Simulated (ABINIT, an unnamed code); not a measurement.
**How the form of the self-energy moves the gap of SnSe2 (P-3m1)**

How much does the gap of SnSe2 (P-3m1) depend on the approximation to the self-energy?

Calculated with ABINIT 10.8.3; PBE and many-body steps on it, plane waves.

**Experimental background.**

- Gap 1.21 ± 0.04 eV: quasiparticle gap from STS band edges on large flat area; scanning tunneling spectroscopy, log dI/dV edge fit; 77.6 K; bulk crystal (n-type SnSe2 region of partially converted crystal) (“Lateral heterostructures formed by thermally converting n-type SnSe2 to p-type SnSe”, 2018, arxiv:1804.01202).

- Gap 1 eV: indirect gap from optical absorption (approximate); optical absorption; bulk crystal (quoted in “Lateral heterostructures formed by thermally converting n-type SnSe2 to p-type SnSe”, 2018, arxiv:1804.01202).

- Gap 1.207 eV: direct band-edge excitonic transition; piezoreflectance; 300 K; bulk crystal (CVT-grown single crystal) (“Temperature Dependent Excitonic Transition Energy and Enhanced Electron-Phonon Coupling in Layered Ternary SnS2-xSex Semiconductors with Fully Tunable Stoichiometry”, 2021, pmc:8069899).

This is a report of a sequence of runs, with most program output left out.

## 1. Starting point

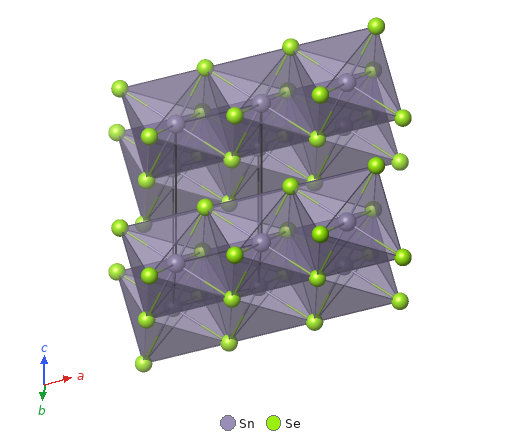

The cell as given, from a free direction (tin purple, selenium green). 2×1×1 cells are drawn. Some periodic images of atoms are drawn too.

As a file:

```cif
data_structure
_symmetry_space_group_name_H-M 'P 1'
_symmetry_Int_Tables_number 1
_cell_length_a 3.8110
_cell_length_b 3.8110
_cell_length_c 6.1360
_cell_angle_alpha 90.000
_cell_angle_beta 90.000
_cell_angle_gamma 120.000
_cell_volume 77.18
loop_
_atom_site_label
_atom_site_type_symbol
_atom_site_fract_x
_atom_site_fract_y
_atom_site_fract_z
_atom_site_occupancy
Sn1 Sn 0.00000 0.00000 0.00000 1
Se2 Se 0.33333 0.66667 0.24900 1
Se3 Se 0.66667 0.33333 0.75100 1
```

The cell and positions come from the Crystallography Open Database and are kept as given unless a step says otherwise.

## 2. Empty states on the mesh, 3×3×2 mesh, 582 bands

This step: ABINIT 10.8.3; DFT, PBE, plane waves, norm-conserving pseudopotentials.

The sums over transitions need many empty states on a uniform mesh; this step solves for them.

run.abi

```
acell 3*1.0 Angstrom
rprim 
  3.810999999987 0.000000000003 0.000000000000
  -1.905499999996 3.300422813810 0.000000000000
  0.000000000000 0.000000000000 6.136000000000
ntypat 2
znucl 50 34
natom 3
typat 1 2 2
xred 
  0.000000000000 0.000000000000 0.000000000000
  0.333333333333 0.666666666667 0.249000000000
  0.666666666667 0.333333333333 0.751000000000
pp_dirpath "pseudos"
pseudos "Sn.upf, Se.upf"
ecut 48
ngkpt 3 3 2
nshiftk 1
shiftk 0 0 0
kptopt 1
chksymbreak 0
iscf -2
irdden 1
istwfk *1
nband 582
nbdbuf 52
tolwfr 1e-09
nstep 60
prtvol 0
indata_prefix "in"
outdata_prefix "out"
tmpdata_prefix "tmp"
```

Run with:

```sh
$ OMP_NUM_THREADS=1 mpirun -n 4 abinit run.abi > log
```

It took 14 min on 4 MPI ranks of Arm Neoverse V1, shared host; peak memory 0.89 GiB.

Numbers from this step:

```yaml
gap: 1.100 eV
k_of_the_valence_top: 0, 0, 0
k_of_the_conduction_bottom: 0, 0, 0
least_direct_gap: 1.100 eV
k_points_computed: 6
lowest_point_of_the_top_converged_band_above_the_valence_top: 186.9134 eV
```

On this mesh the gap is 1.100 eV.

The density comes from a self-consistent run that is not shown.

## 3. Screening, 3×3×2 mesh, 237 bands, screening to 176.9 eV

The RPA dielectric matrix is built and inverted for each q.

This step: RPA screening on PBE, plane waves, norm-conserving pseudopotentials.

Edit run.abi of step 2 so:

```diff
@@ -21,10 +21,11 @@
 chksymbreak 0
-iscf -2
-irdden 1
 istwfk *1
-nband 582
-nbdbuf 52
-tolwfr 1e-09
-nstep 60
-prtvol 0
+occopt 1
+irdwfk 1
+optdriver 3
+nband 237
+ecuteps 6.5
+inclvkb 2
+awtr 1
+symchi 1
 indata_prefix "in"
```

Run time: 2.3 min. Hardware: 4 MPI ranks; peak memory 1.8 GiB.

Numbers from this step:

```
ε∞ with local fields, on this mesh, along the program's q direction : 19.57
the same without local fields                                       : 22.29
plasma frequency                                                    : 35.36 eV
plane waves in the screening matrix                                 : 391
```

Local fields lower ε∞ by 12 %. On a Γ-centred mesh this coarse the value itself is usually too large, while a short band sum pulls it down.

## 4. G0W0, Godby-Needs plasmon pole

The self-energy is evaluated for the states that the input lists, and the levels follow from it, in one-shot runs by the linearised quasiparticle equation.

This step: G0W0 on PBE, plane waves, norm-conserving pseudopotentials.

Edit run.abi of step 3 so:

```diff
@@ -24,8 +24,15 @@
 irdwfk 1
-optdriver 3
+optdriver 4
 nband 237
+gwcalctyp 0
+ecutsigx 48
+symsigma 1
+nkptgw 1
+kptgw 
+  0.0000000000 0.0000000000 0.0000000000
+bdgw 
+  33 37
 ecuteps 6.5
-inclvkb 2
-awtr 1
-symchi 1
+irdscr 1
+ppmodel 1
 indata_prefix "in"
```

Run time: 18 s. Hardware: 4 MPI ranks; peak memory 1.4 GiB; 71 s of CPU time.

Numbers from this step:

```
G0W0 gap on the points computed              : 1.700 eV
starting gap on the mesh                     : 1.100 eV
k of the valence top                         : 0, 0, 0
k of the conduction bottom                   : 0, 0, 0
Z at the valence top                         : 0.792
Z at the conduction bottom                   : 0.809
least direct G0W0 gap on the computed points : 1.700 eV
```

The gap on the mesh goes from 1.10 eV to 1.70 eV, a correction of +0.60 eV.

## 5. G0W0, von der Linden-Horsch plasmon pole

Edit run.abi of step 4 so:

```diff
@@ -36,3 +36,3 @@
 irdscr 1
-ppmodel 1
+ppmodel 3
 indata_prefix "in"
```

Elapsed: 10 s, on 4 MPI ranks; peak memory 1.2 GiB; 40 s of CPU time.

This step gave:

```yaml
g0w0_gap_on_the_points_computed: 1.79 eV
starting_gap_on_the_mesh: 1.100 eV
k_of_the_valence_top: 0, 0, 0
k_of_the_conduction_bottom: 0, 0, 0
z_at_the_valence_top: 0.868
z_at_the_conduction_bottom: 0.881
least_direct_g0w0_gap_on_the_computed_points: 1.79 eV
```

Against G0W0 in ABINIT (3×3×2 mesh, 237 bands, screening to 176.9 eV, Godby-Needs plasmon pole), the gap moves by +0.090 eV.

## 6. G0W0, Engel-Farid plasmon pole

Edit run.abi of step 5 so:

```diff
@@ -36,3 +36,3 @@
 irdscr 1
-ppmodel 3
+ppmodel 4
 indata_prefix "in"
```

The job ended after 10 s (4 MPI ranks; peak memory 1.3 GiB; 40 s of CPU time).

Numbers from this step:

```
G0W0 gap on the points computed              : 1.663 eV
starting gap on the mesh                     : 1.100 eV
k of the valence top                         : 0, 0, 0
k of the conduction bottom                   : 0, 0, 0
least direct G0W0 gap on the computed points : 1.663 eV
```

Against G0W0 in ABINIT (3×3×2 mesh, 237 bands, screening to 176.9 eV, Godby-Needs plasmon pole), the gap moves by −0.037 eV.

## 7. One-shot Hartree-Fock

This step: one-shot Hartree-Fock on PBE, plane waves, norm-conserving pseudopotentials.

Edit run.abi of step 6 so:

```diff
@@ -25,4 +25,4 @@
 optdriver 4
-nband 237
-gwcalctyp 0
+nband 39
+gwcalctyp 5
 ecutsigx 48
@@ -34,5 +34,4 @@
   33 37
-ecuteps 6.5
-irdscr 1
-ppmodel 4
+ixc_sigma 40
+fftgw 31
 indata_prefix "in"
```

Run time: 4.2 s. Hardware: 4 MPI ranks; peak memory 0.44 GiB; 16 s of CPU time.

Numbers from this step:

- quasiparticle gap on the points computed: 6.977 eV
- starting gap on the mesh: 1.100 eV
- k of the valence top: 0, 0, 0
- k of the conduction bottom: 0, 0, 0
- least direct quasiparticle gap on the computed points: 6.977 eV

Against G0W0 in ABINIT (3×3×2 mesh, 237 bands, screening to 176.9 eV, Godby-Needs plasmon pole), the gap moves by +5.277 eV.

## 8. Screening, 3×3×2 mesh, 237 bands, screening to 176.9 eV

This step: RPA screening on PBE, plane waves, norm-conserving pseudopotentials.

Edit run.abi of step 7 so:

```diff
@@ -24,14 +24,13 @@
 irdwfk 1
-optdriver 4
-nband 39
-gwcalctyp 5
-ecutsigx 48
-symsigma 1
-nkptgw 1
-kptgw 
-  0.0000000000 0.0000000000 0.0000000000
-bdgw 
-  33 37
-ixc_sigma 40
-fftgw 31
+optdriver 3
+nband 237
+ecuteps 6.5
+inclvkb 2
+awtr 1
+symchi 1
+gwcalctyp 2
+nfreqre 16
+freqremax 40 eV
+nfreqim 8
+spmeth 0
 indata_prefix "in"
```

The job ended after 14 min (4 MPI ranks; peak memory 2 GiB).

Numbers from this step:

```yaml
eps_infinity_with_local_fields_on_this_mesh_along_the_program_s_q_direction: 19.57
the_same_without_local_fields: 22.29
plasma_frequency: 35.36 eV
plane_waves_in_the_screening_matrix: 391
```

## 9. G0W0, contour deformation

This step: G0W0 on PBE, plane waves, norm-conserving pseudopotentials.

Edit run.abi of step 8 so:

```diff
@@ -24,13 +24,14 @@
 irdwfk 1
-optdriver 3
+optdriver 4
 nband 237
+gwcalctyp 2
+ecutsigx 48
+symsigma 1
+nkptgw 1
+kptgw 
+  0.0000000000 0.0000000000 0.0000000000
+bdgw 
+  33 37
 ecuteps 6.5
-inclvkb 2
-awtr 1
-symchi 1
-gwcalctyp 2
-nfreqre 16
-freqremax 40 eV
-nfreqim 8
-spmeth 0
+irdscr 1
 indata_prefix "in"
```

Elapsed: 12 s, on 4 MPI ranks; peak memory 1.9 GiB; 46 s of CPU time.

Numbers from this step:

- G0W0 gap on the points computed: 1.634 eV
- starting gap on the mesh: 1.100 eV
- k of the valence top: 0, 0, 0
- k of the conduction bottom: 0, 0, 0
- least direct G0W0 gap on the computed points: 1.634 eV

Against G0W0 in ABINIT (3×3×2 mesh, 237 bands, screening to 176.9 eV, Godby-Needs plasmon pole), the gap moves by −0.066 eV.

## 10. Side by side

Times are wall times on 4 MPI ranks of Arm Neoverse V1, shared host, good to a factor of about two. A run's time includes the screening step that it read.

```csv
run,mesh,bands,screening cutoff (eV),DFT gap (eV),gap on the mesh (eV),direct (eV),ε∞ used,time
"G0W0, Godby-Needs plasmon pole",3×3×2,237,176.9,1.100,1.700,1.700,19.57,2.6 min
"G0W0, von der Linden-Horsch plasmon pole",3×3×2,237,176.9,1.100,1.790,1.790,19.57,2.5 min
"G0W0, Engel-Farid plasmon pole",3×3×2,237,176.9,1.100,1.663,1.663,19.57,2.5 min
one-shot Hartree-Fock,3×3×2,-,-,1.100,6.977,6.977,-,4.2 s
"G0W0, contour deformation",3×3×2,237,176.9,1.100,1.634,1.634,19.57,14 min
```

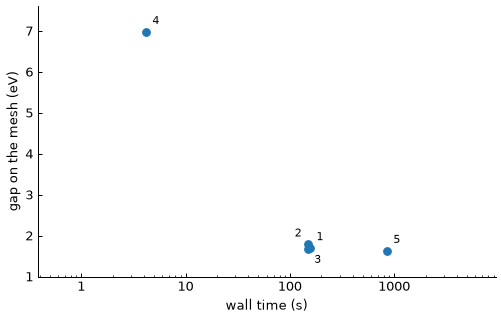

Result against wall time. Points are numbered: 1 G0W0, Godby-Needs plasmon ; 2 G0W0, von der Linden-Horsc; 3 G0W0, Engel-Farid plasmon ; 4 one-shot Hartree-Fock; 5 G0W0, contour deformation.

## 11. Summary of results

```yaml
g0w0_godby_needs_plasmon_pole: 1.700 eV
g0w0_von_der_linden_horsch_plasmon_pole: 1.790 eV
g0w0_engel_farid_plasmon_pole: 1.663 eV
one_shot_hartree_fock: 6.977 eV
g0w0_contour_deformation: 1.634 eV
known_limits: not at the basis limit; no spin-orbit coupling; coarse k mesh
```

G0W0, von der Linden-Horsch plasmon pole: +0.090 eV against G0W0, Godby-Needs plasmon pole. G0W0, Engel-Farid plasmon pole: −0.037 eV against G0W0, Godby-Needs plasmon pole. One-shot Hartree-Fock: +5.277 eV against G0W0, Godby-Needs plasmon pole. G0W0, contour deformation: −0.066 eV against G0W0, Godby-Needs plasmon pole. Bare exchange alone opens the gap to 6.98 eV; against G0W0, correlation takes back 5.28 eV. Against experiment, by G0W0, Godby-Needs plasmon pole: the gap of 1.70 eV lies +0.49 eV from the measured 1.21 ± 0.04 eV (electronic, 77.6 K, 2018); the gap of 1.70 eV lies +0.70 eV from the measured 1 eV (indirect, quoted 2018); the direct gap of 1.70 eV lies +0.49 eV from the measured 1.207 eV (exciton, 300 K, 2021). An exciton line or allowed optical edge lies below the quasiparticle gap by the binding energy; a forbidden edge can push the onset above it. These are gaps on the mesh, at modest bands and cutoff. The calculation has static nuclei and no excitons; a measured gap holds zero-point and thermal motion, which mostly lowers it. Bands and cutoff are finite, so the gap is not at the basis limit. The miss can reach some tenths of an eV and take either sign; the mesh is an error of its own. In the G0W0 runs levels were corrected at 1 k point alone, so a gap called «on the mesh» is the least over those, and an edge elsewhere would be missed. A denser mesh or path gives a starting gap of 0.75 eV: the GW mesh misses a band edge, so its gaps are not the fundamental one. The 3×3×2 mesh is coarse for this cell, which bears on the long-range parts of exchange and screening. The many-body steps are scalar-relativistic: spin-orbit coupling is not in them.

[Paths, hosts, dates, memory and timing lines, banners, echoed tables and standing remarks are left out of the program output.]

[Logs are printed without paths, hosts, clocks, repeated set-up lines and the standing remarks that a program may print on its own settings, such as how far it seeks lower states.]

[Runs of the session that timed out or met a known fault of the program may be left out.]

[Hosts, paths, dates, database ids (printed as entryN), source tags and the programs' standing remarks are cut or masked in the printed files.]

[G0W0 gaps are taken among the corrected bands and points alone; a level outside them can change the order at an edge.]

[Where the unnamed code stands beside ABINIT at settings called matched, ABINIT's density can come from a denser mesh and the files from another edition; pairs whose starting gaps differed by over 0.03 eV were left out, so agreement reads better than it is.]
